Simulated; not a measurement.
# CH4OSSi: a spread of methods and bases, part 2 of 2

Gaussian basis; the settings change from run to run.

### Step 7. revPBE0/cc-pVDZ

Options: charge -1, multiplicity 2, atoms shaken by 0.08 Å, a point charge of -1.00 e beside it, the search for lower states set to off.

The input, in.yaml:

```yaml
crystal:
  periodic: [false, false, false]
  atoms:
    - {symbol: S, position_ang: [-1.928265, 0.210172, -0.482875]}
    - {symbol: C, position_ang: [-0.439644, 0.240306, 0.539686]}
    - {symbol: O, position_ang: [0.736400, 0.899458, -0.261625]}
    - {symbol: Si, position_ang: [1.151594, -0.617350, -0.111570]}
    - {symbol: H, position_ang: [-2.293997, 1.456053, -0.137151]}
    - {symbol: H, position_ang: [-0.560559, 0.434608, 1.562436]}
    - {symbol: H, position_ang: [2.170565, -1.080633, 0.692303]}
    - {symbol: H, position_ang: [1.072584, -1.358849, -1.637971]}
basis:
  gaussian: {orbitals: cc-pVDZ, point_charges: [{charge: -1.00, position_ang: [5.196, -0.117, -0.163]}]}
total_charge: -1
magnetization: {spin_polarized: true, initial_magnetization: 1}
hamiltonian: {xc: {name: revPBE0}}
scf: {lower_state_search: off}
output: {forces: true}
```

On the command line:

```sh
$ dft run in.yaml --threads 2 --pin off --events-out ev --progress --plain --max-ram 4352MiB
```

The log of the run, shortened:

```text
Functional definition: revPBE0
  name "revPBE0"
  cite "Zhang & Yang, Phys. Rev. Lett. 80, 890 (1998) doi:10.1103/PhysRevLett.80.890"
  cite "Adamo & Barone, J. Chem. Phys. 110, 6158 (1999) doi:10.1063/1.478522"
  cite "Perdew, Burke & Ernzerhof, Phys. Rev. Lett. 77, 3865 (1996) doi:10.1103/PhysRevLett.77.3865"
[...]
809 factors; integrals over basis functions are off by at most 1.3e-3 eV
[...]
mean field -21851.28965131 eV, -803.0200833495 hartree, gradient 4.6e-6 eV, S^2 0.755902; 0 other end points of the search recorded, 0 dependent functions left out
[...]
reference -21851.28968581 eV, -803.0200846173 hartree; 25, 24 occupied and 59, 60 virtual orbitals, 809 factors
Total energy: -21851.28968581 eV, -803.0200846173 hartree
Atom 0 at    -1.928265     0.210172    -0.482875 Å, force    -0.376297    -0.775442     0.033793 eV/Å
Atom 1 at    -0.439644     0.240306     0.539686 Å, force     1.309778    -0.664832    -3.182013 eV/Å
Atom 2 at     0.736400     0.899458    -0.261625 Å, force    -1.976920     4.924617     1.071943 eV/Å
Atom 3 at     1.151594    -0.617350    -0.111570 Å, force    -1.461252    -6.144260    -3.312166 eV/Å
Atom 4 at    -2.293997     1.456053    -0.137151 Å, force    -0.308630     0.796468     0.140996 eV/Å
Atom 5 at    -0.560559     0.434608     1.562436 Å, force    -0.294667     1.387654     2.165992 eV/Å
Atom 6 at     2.170565    -1.080633     0.692303 Å, force     2.138353    -0.450929     1.394046 eV/Å
Atom 7 at     1.072584    -1.358849    -1.637971 Å, force     0.482211     0.924177     1.649868 eV/Å
Dipole moment:     0.061056     0.308010     0.298781 e Å
Checks for a lower state left out: stability, starts, cluster_reference, orbital_swaps, neighbouring_geometries, increment
```

Wall time 2.7 s (2 threads of Arm Neoverse V2, shared host).

Largest force 7.131 eV/Å, ⟨S²⟩ 0.756.

### Step 8. r2SCAN0/def2-TZVPD

Options: finite nuclei.

The input, in.yaml:

```yaml
crystal:
  periodic: [false, false, false]
  atoms:
    - {symbol: S, position_ang: [-1.899691, 0.185846, -0.412855]}
    - {symbol: C, position_ang: [-0.339563, 0.201934, 0.420612]}
    - {symbol: O, position_ang: [0.758503, 0.934634, -0.228515]}
    - {symbol: Si, position_ang: [1.081260, -0.694007, -0.257939]}
    - {symbol: H, position_ang: [-2.281380, 1.439895, -0.104110]}
    - {symbol: H, position_ang: [-0.402715, 0.435843, 1.480536]}
    - {symbol: H, position_ang: [2.177998, -1.176803, 0.606759]}
    - {symbol: H, position_ang: [0.997789, -1.384540, -1.560188]}
basis:
  gaussian: {orbitals: def2-TZVPD, nuclear_model: gaussian}
hamiltonian: {xc: {name: r2SCAN0}}
output: {forces: true}
```

Same command.

The log of the run, shortened:

```text
Functional definition: r2SCAN0
  name "r2SCAN0"
  cite "Bursch, Neugebauer, Ehlert & Grimme, J. Chem. Phys. 156, 134105 (2022) doi:10.1063/5.0086040"
  cite "Furness, Kaplan, Ning, Perdew & Sun, J. Phys. Chem. Lett. 11, 8208 (2020) doi:10.1021/acs.jpclett.0c02405"
  cite "Furness, Kaplan, Ning, Perdew & Sun, J. Phys. Chem. Lett. 11, 9248 (2020) doi:10.1021/acs.jpclett.0c03077"
  parent r2scan
[...]
1173 factors; their error is unknown
[...]
mean field -21859.57792225 eV, -803.3246716887 hartree, gradient 1.8e-5 eV, S^2 0.000000; 0 other end points of the search recorded, 0 dependent functions left out
[...]
reference -21859.57793933 eV, -803.3246723163 hartree; 24, 24 occupied and 178, 178 virtual orbitals, 1173 factors
Total energy: -21859.57793933 eV, -803.3246723163 hartree
Atom 0 at    -1.899691     0.185846    -0.412855 Å, force     0.040052     0.172205     0.067398 eV/Å
Atom 1 at    -0.339563     0.201934     0.420612 Å, force     0.057814    -0.062600     0.071625 eV/Å
Atom 2 at     0.758503     0.934634    -0.228515 Å, force    -0.004965    -0.280414     0.011367 eV/Å
Atom 3 at     1.081260    -0.694007    -0.257939 Å, force    -0.050683     0.201433     0.019126 eV/Å
Atom 4 at    -2.281380     1.439895    -0.104110 Å, force     0.034603    -0.140915    -0.035924 eV/Å
Atom 5 at    -0.402715     0.435843     1.480536 Å, force     0.010607    -0.010193    -0.166862 eV/Å
Atom 6 at     2.177998    -1.176803     0.606759 Å, force    -0.094603     0.051231    -0.079480 eV/Å
Atom 7 at     0.997789    -1.384540    -1.560188 Å, force     0.007176     0.069253     0.112750 eV/Å
Dipole moment:     0.192323    -0.248329     0.166545 e Å
```

Wall time 7.5 s (2 threads of Arm Neoverse V2, shared host); peak memory 0.52 GiB.

Largest force 0.281 eV/Å, dipole 1.71 D.

### Step 9. PBE/STO-3G

Set apart from the defaults: atoms shaken by 0.08 Å, D3(BJ) with three-body dispersion, high accuracy.

The input, in.yaml:

```yaml
crystal:
  periodic: [false, false, false]
  atoms:
    - {symbol: S, position_ang: [-1.731948, 0.063993, -0.552225]}
    - {symbol: C, position_ang: [-0.313832, 0.392058, 0.389862]}
    - {symbol: O, position_ang: [0.856551, 0.938246, 0.007878]}
    - {symbol: Si, position_ang: [0.997235, -0.863653, -0.213558]}
    - {symbol: H, position_ang: [-2.189944, 1.344547, -0.130672]}
    - {symbol: H, position_ang: [-0.427293, 0.534027, 1.462421]}
    - {symbol: H, position_ang: [2.235939, -1.234878, 0.651758]}
    - {symbol: H, position_ang: [0.921587, -1.312192, -1.548520]}
basis:
  gaussian: {orbitals: STO-3G}
hamiltonian: {xc: {name: PBE}, dispersion: d3bjatm}
accuracy: high
output: {forces: true}
```

The command is unchanged.

The log of the run, shortened:

```text
Functional definition: PBE
  name "PBE"
  cite "Perdew, Burke & Ernzerhof, Phys. Rev. Lett. 77, 3865 (1996) doi:10.1103/PhysRevLett.77.3865"
  parent pbe
[...]
654 factors; integrals over basis functions are off by at most 6.2e-9 eV
[...]
mean field -21594.00914890 eV, -793.5651992768 hartree, gradient 1.7e-8 eV, S^2 0.000000; 0 other end points of the search recorded, 0 dependent functions left out
[...]
reference -21594.00915101 eV, -793.5651993543 hartree; 24, 24 occupied and 8, 8 virtual orbitals, 654 factors
Total energy: -21594.18709504 eV, -793.5717386769 hartree
Atom 0 at    -1.731948     0.063993    -0.552225 Å, force    -3.065782     2.354605    -0.663216 eV/Å
Atom 1 at    -0.313832     0.392058     0.389862 Å, force     0.144457    -4.630957     2.637884 eV/Å
Atom 2 at     0.856551     0.938246     0.007878 Å, force     4.647763     2.066187    -3.494147 eV/Å
Atom 3 at     0.997235    -0.863653    -0.213558 Å, force     1.389497     1.272285     3.596366 eV/Å
Atom 4 at    -2.189944     1.344547    -0.130672 Å, force    -0.568029    -1.154051    -0.938126 eV/Å
Atom 5 at    -0.427293     0.534027     1.462421 Å, force    -1.109949    -0.017542     1.339862 eV/Å
Atom 6 at     2.235939    -1.234878     0.651758 Å, force    -1.650121     0.284870    -1.198906 eV/Å
Atom 7 at     0.921587    -1.312192    -1.548520 Å, force     0.212163    -0.175396    -1.279717 eV/Å
Dipole moment:    -0.026078    -0.181837     0.047546 e Å
```

Run time: 1.5 s. Hardware: 2 threads of Arm Neoverse V2, shared host.

Largest force 6.171 eV/Å, dipole 0.91 D.

### Step 10. BLYP/cc-pVTZ

Options: atoms shaken by 0.03 Å, high accuracy.

The input, in.yaml:

```yaml
crystal:
  periodic: [false, false, false]
  atoms:
    - {symbol: S, position_ang: [-1.884693, 0.225918, -0.403322]}
    - {symbol: C, position_ang: [-0.369262, 0.221902, 0.423636]}
    - {symbol: O, position_ang: [0.740103, 0.972816, -0.177069]}
    - {symbol: Si, position_ang: [1.047661, -0.669872, -0.243533]}
    - {symbol: H, position_ang: [-2.277610, 1.432295, -0.099083]}
    - {symbol: H, position_ang: [-0.469354, 0.436091, 1.441484]}
    - {symbol: H, position_ang: [2.174669, -1.188803, 0.678169]}
    - {symbol: H, position_ang: [0.971923, -1.387948, -1.576933]}
basis:
  gaussian: {orbitals: cc-pVTZ}
hamiltonian: {xc: {name: BLYP}}
accuracy: high
output: {forces: true}
```

Same command.

The log of the run, shortened:

```text
Functional definition: BLYP
  name "BLYP"
  cite "Becke, Phys. Rev. A 38, 3098 (1988) doi:10.1103/PhysRevA.38.3098"
  cite "Lee, Yang & Parr, Phys. Rev. B 37, 785 (1988) doi:10.1103/PhysRevB.37.785"
[...]
3239 factors; integrals over basis functions are off by at most 3.4e-9 eV
[...]
mean field -21862.14303075 eV, -803.4189376874 hartree, gradient 3.4e-8 eV, S^2 0.000000; 0 other end points of the search recorded, 0 dependent functions left out
[...]
reference -21862.14308662 eV, -803.4189397404 hartree; 24, 24 occupied and 160, 160 virtual orbitals, 3239 factors
Total energy: -21862.14308662 eV, -803.4189397404 hartree
Atom 0 at    -1.884693     0.225918    -0.403322 Å, force    -1.257764    -1.465789    -1.366710 eV/Å
Atom 1 at    -0.369262     0.221902     0.423636 Å, force     0.137713    -0.319026    -0.068235 eV/Å
Atom 2 at     0.740103     0.972816    -0.177069 Å, force     0.736520     0.958996    -0.495211 eV/Å
Atom 3 at     1.047661    -0.669872    -0.243533 Å, force     1.417487    -1.450975    -0.059145 eV/Å
Atom 4 at    -2.277610     1.432295    -0.099083 Å, force    -0.450497     1.426523     0.393760 eV/Å
Atom 5 at    -0.469354     0.436091     1.441484 Å, force     0.024665     0.272643     1.724218 eV/Å
Atom 6 at     2.174669    -1.188803     0.678169 Å, force    -0.664092     0.279613    -0.590165 eV/Å
Atom 7 at     0.971923    -1.387948    -1.576933 Å, force     0.055968     0.298014     0.461488 eV/Å
Dipole moment:     0.119684    -0.201342     0.158436 e Å
```

It took 13 s on 2 threads of Arm Neoverse V2, shared host; peak memory 0.79 GiB.

Largest force 2.366 eV/Å, dipole 1.36 D.

### Step 11. All runs side by side

```
              level  charge  multiplicity              geometry  functions  energy (eV)     time
      r2SCAN/STO-3G       0             1               relaxed         32   -21606.000    5.5 s
     PBEsol/cc-pVDZ       0             1               relaxed         84   -21805.630    1.1 s
     BHLYP/def2-SVP      -1             2               relaxed         84   -21849.530    2.1 s
rPW86-PBE/def2-TZVP       0             3  scaled, point charge        160   -21875.420  1.8 min
     B97M-V/cc-pVTZ       0             1  scaled, point charge        184   -21855.649     10 s
    revPBE0/cc-pVDZ      -1             2  shaken, point charge         84   -21851.290    2.7 s
 r2SCAN0/def2-TZVPD       0             1               relaxed        202   -21859.578    7.5 s
         PBE/STO-3G       0             1                shaken         32   -21594.187    1.5 s
       BLYP/cc-pVTZ       0             1                shaken        184   -21862.143     13 s
```

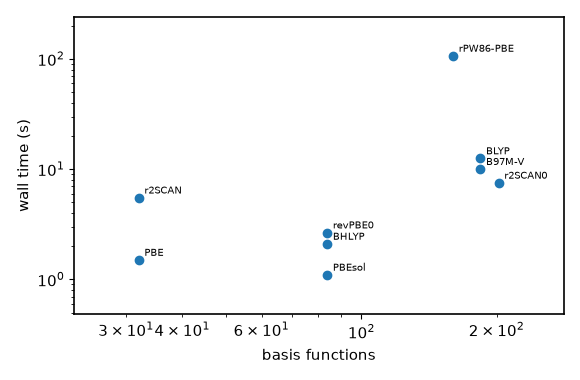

Wall time against the number of basis functions (shared host).

### Step 12. Summary of results

The summary covers parts 1 to 2.

| quantity | value |
| --- | --- |
| runs | 9 |
| quickest | PBEsol/cc-pVDZ, 1.1 s |
| slowest | rPW86-PBE/def2-TZVP, 1.8 min |
| spread of total energies, same state and geometry | 253.6 eV |
| dipole, same state and geometry | 1.22 to 1.71 D |

In words: Run time spans a factor of 97, from PBEsol/cc-pVDZ to rPW86-PBE/def2-TZVP. The jobs differ in tasks and options as well as level. The totals spread over 254 eV; they can't be compared across methods or bases. At the PBE0-D4/def2-TZVP geometry and in the same state, runs without warnings or point charges leave forces up to 3.41 eV/Å (r2SCAN/STO-3G), against 6.2 eV/Å where the atoms were moved. At that geometry and state the dipole changes by 39 % between the lowest and highest value.
